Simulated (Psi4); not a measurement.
# CHBrF2 (bromodifluoromethane) at CAM-B3LYP/aug-cc-pVDZ

Aim: the vertical singlet–triplet gap of CHBrF2 (bromodifluoromethane) at CAM-B3LYP/aug-cc-pVDZ, from 2 runs. 

The results are computed with Psi4 1.11.

1 further run of the same task is left out (set aside as unsound or not needed).

**What was measured.**

NIST CCCBDB quotes, for the gas: dipole moment 1.5 D.

The runs below are set against these values where they give the same quantity.

## 1. The molecule

CHBrF2: 5 atoms, total charge 0, spin state singlet. As SMILES, `FC(F)Br`. Geometry: relaxed at PBE0-D4/def2-TZVP.

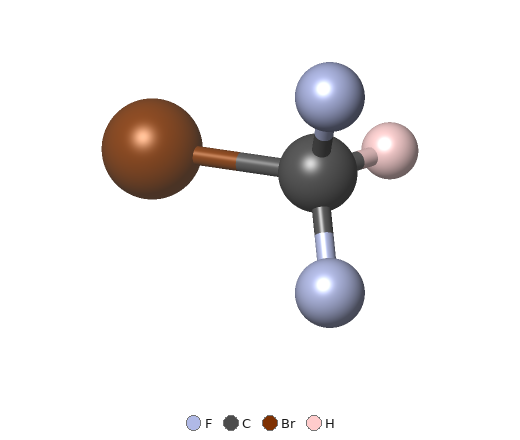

Viewed from a chosen angle; fluorine light blue, carbon dark grey, bromine brown, hydrogen pink.

## 2. Energy and forces at CAM-B3LYP/aug-cc-pVDZ

job.in

```
memory 1600 MB

molecule geom {
  0 1
  F      0.174340    -0.623850     1.201130
  C      0.141760     0.019230     0.034970
  F      0.707870    -0.753840    -0.890480
  Br    -1.695370     0.389750    -0.456680
  H      0.671400     0.968700     0.111060
  symmetry c1
  no_reorient
  no_com
}

set {
  reference            rks
  puream               true
  e_convergence        1e-09
  d_convergence        1e-08
  scf_type             pk
  dft_radial_points    99
  dft_spherical_points 590
}

e_tot, wfn = gradient('cam-b3lyp/aug-cc-pVDZ', return_wfn=True)
oeprop(wfn, 'MULLIKEN_CHARGES', 'QUADRUPOLE', 'DIPOLE')
```

Command:

```sh
$ psi4 -i job.in -o job.out -n 1
```

job.out:

```text
[...]
  Running in c1 symmetry.
[...]
  Nuclear repulsion =  258.805637758764249
[...]
  Multiplicity = 1
[...]
  Nalpha       = 30
  Nbeta        = 30
[...]
    Number of basis functions: 114
[...]
   @RKS iter   1: -2812.45097136265849   -1.49240e+00   6.16950e-03 DIIS/ADIIS
[...]
   @RKS iter  11: -2812.60662673007891   -7.27596e-12   4.09501e-09 DIIS
[...]
    Orbital Energies [Eh]
    ---------------------
    Doubly Occupied:
       1A   -482.966719     2A    -62.612636     3A    -56.431490
       4A    -56.427921     5A    -56.427903     6A    -24.835564
       7A    -24.835560     8A    -10.495105     9A     -8.805313
      10A     -6.637233    11A     -6.624186    12A     -6.624120
      13A     -2.749436    14A     -2.745714    15A     -2.745657
      16A     -2.735306    17A     -2.735306    18A     -1.396791
      19A     -1.332162    20A     -0.915596    21A     -0.787940
      22A     -0.677550    23A     -0.669539    24A     -0.625710
      25A     -0.542312    26A     -0.521916    27A     -0.517815
      28A     -0.434369    29A     -0.377815    30A     -0.377104
[...]
  @RKS Final Energy: -2812.60662673007891
   => Energetics <=
    Nuclear Repulsion Energy =            258.8056377587642487
    One-Electron Energy =               -4426.6703598669273561
    Two-Electron Energy =                1446.5364340993328369
    DFT Exchange-Correlation Energy =     -91.2783387212489572
    Empirical Dispersion Energy =           0.0000000000000000
    VV10 Nonlocal Energy =                  0.0000000000000000
    Total Energy =                      -2812.6066267300789150
[...]
  -Total Gradient:
     Atom            X                  Y                   Z
    ------   -----------------  -----------------  -----------------
       1       -0.000242459007     0.005631333146    -0.009430840477
       2        0.005288124983    -0.010050734050     0.001980305285
       3       -0.004543897393     0.006675591421     0.007438555267
       4        0.001934540775     0.000279676990     0.000475878564
       5       -0.002420053023    -0.002538069652    -0.000459613793
[...]
 Multipole Moments:
 ------------------------------------------------------------------------------------
     Multipole            Electronic (a.u.)      Nuclear  (a.u.)        Total (a.u.)
 ------------------------------------------------------------------------------------
 L = 1.  Multiply by 2.5417464519 to convert [e a0] to [Debye]
 Dipole X            :         94.4917844          -94.2521692            0.2396152
 Dipole Y            :         -3.8908182            4.3957297            0.5049115
 Dipole Z            :         24.3450011          -24.3152383            0.0297628
 Magnitude           :                                                    0.5596757
 L = 2.  Multiply by 1.3450342976 to convert [e a0^2] to [Debye ang]
 Quadrupole XX       :       -403.4371032          378.3700420          -25.0670611
 Quadrupole XY       :        101.6645562         -100.8528314            0.8117248
[...]
  Mulliken Charges: (a.u.)
   Center  Symbol    Alpha    Beta     Spin     Total
       1     F     4.66021  4.66021  0.00000 -0.32042
       2     C     2.62170  2.62170  0.00000  0.75659
       3     F     4.66022  4.66022  0.00000 -0.32043
       4    BR    17.38950 17.38950  0.00000  0.22100
       5     H     0.66837  0.66837  0.00000 -0.33674
   Total alpha = 30.00000, Total beta = 30.00000, Total charge =  0.00000
    Psi4 run time: 0:03:01.76
```

Run time: 3.1 min. Hardware: 1 thread of AMD EPYC 7R43 (Zen 3), shared host; peak memory 1 GiB.

## 3. The triplet

chbrf2.dat

```
memory 1600 MB

molecule m {
  0 3
  F      0.32945485    -1.17890564     2.26980674
  C      0.26788758     0.03633943     0.06608372
  F      1.33768043    -1.42455114    -1.68276332
  Br    -3.20378498     0.73652076    -0.86300013
  H      1.26876212     1.83057770     0.20987298
  units au
  symmetry c1
}

set basis aug-cc-pVDZ
set reference uks
set puream true
set e_convergence 1e-09
set d_convergence 1e-08
set scf_type pk
set dft_radial_points 99
set dft_spherical_points 590
set maxiter 100

e = gradient("cam-b3lyp")
print_variables()
```

Command:

```sh
$ psi4 -i chbrf2.dat -o chbrf2.out -n 1
```

chbrf2.out, cut to the lines that bear on the results:

```text
[...]
  Running in c1 symmetry.
[...]
  Nuclear repulsion =  258.805637855025736
[...]
  Multiplicity = 3
[...]
  Nalpha       = 31
  Nbeta        = 29
[...]
    Number of basis functions: 114
[...]
   @UKS iter   1: -2812.25589784607519   -1.29733e+00   5.67606e-03 ADIIS/DIIS
[...]
   @UKS iter  17: -2812.38868718701087   -1.18234e-11   5.29827e-09 DIIS
[...]
   @S^2 Observed:                2.004457889E+00
[...]
  @UKS Final Energy: -2812.38868718701087
   => Energetics <=
    Nuclear Repulsion Energy =            258.8056378550257364
    One-Electron Energy =               -4425.2544762515017283
    Two-Electron Energy =                1445.3713472514327805
    DFT Exchange-Correlation Energy =     -91.3111960419672926
    Empirical Dispersion Energy =           0.0000000000000000
    VV10 Nonlocal Energy =                  0.0000000000000000
    Total Energy =                      -2812.3886871870108735
[...]
 Multipole Moments:
 ------------------------------------------------------------------------------------
     Multipole            Electronic (a.u.)      Nuclear  (a.u.)        Total (a.u.)
 ------------------------------------------------------------------------------------
 L = 1.  Multiply by 2.5417464519 to convert [e a0] to [Debye]
 Dipole X            :         -5.9086265            5.8091843           -0.0994422
 Dipole Y            :          1.1892716           -0.6585486            0.5307230
 Dipole Z            :         -1.5810746            1.5227463           -0.0583283
 Magnitude           :                                                    0.5431003
[...]
  -Total Gradient:
     Atom            X                  Y                   Z
    ------   -----------------  -----------------  -----------------
       1       -0.003033211280     0.014287170447    -0.025770392466
       2       -0.110139275897     0.008952311064    -0.028644453526
       3       -0.014535955863     0.017085749471     0.019332296419
       4        0.136407873814    -0.028191706696     0.036547521014
       5       -0.008683089991    -0.012135771703    -0.001460662309
[...]
```

It took 4.2 min on 1 thread of AMD EPYC 7R43 (Zen 3), shared host; peak memory 1 GiB.

## 4. What came out

At CAM-B3LYP/aug-cc-pVDZ:

| quantity | value |
| --- | --- |
| singlet: total energy | -2812.60663 Eh |
| singlet: dipole moment | 1.42 D |
| singlet: HOMO energy | -10.26 eV |
| singlet: LUMO energy | 0.15 eV |
| singlet: HOMO–LUMO gap | 10.41 eV |
| singlet: largest force on an atom | 0.593 eV/Å |
| triplet: total energy | -2812.38869 Eh |
| triplet: dipole moment | 1.38 D |
| triplet: HOMO energy (highest over α and β) | -4.55 eV |
| triplet: ⟨S²⟩ | 2.004 |
| triplet: largest force on an atom | 7.405 eV/Å |
| vertical energy of the triplet above the singlet | 5.930 eV |

What this shows: At this shape the triplet lies 5.93 eV (137 kcal/mol) above the singlet. The largest force (singlet) is 0.59 eV/Å: the shape isn't a stationary point for this species at this level. Mulliken charges (singlet) run from -0.34 on H5 to +0.76 on C2; in a basis this large or diffuse they mean little. At CAM-B3LYP/aug-cc-pVDZ: Experiment gives 1.50 D for the dipole moment (NIST CCCBDB), so the computed value is 0.08 D (5 %) too low.
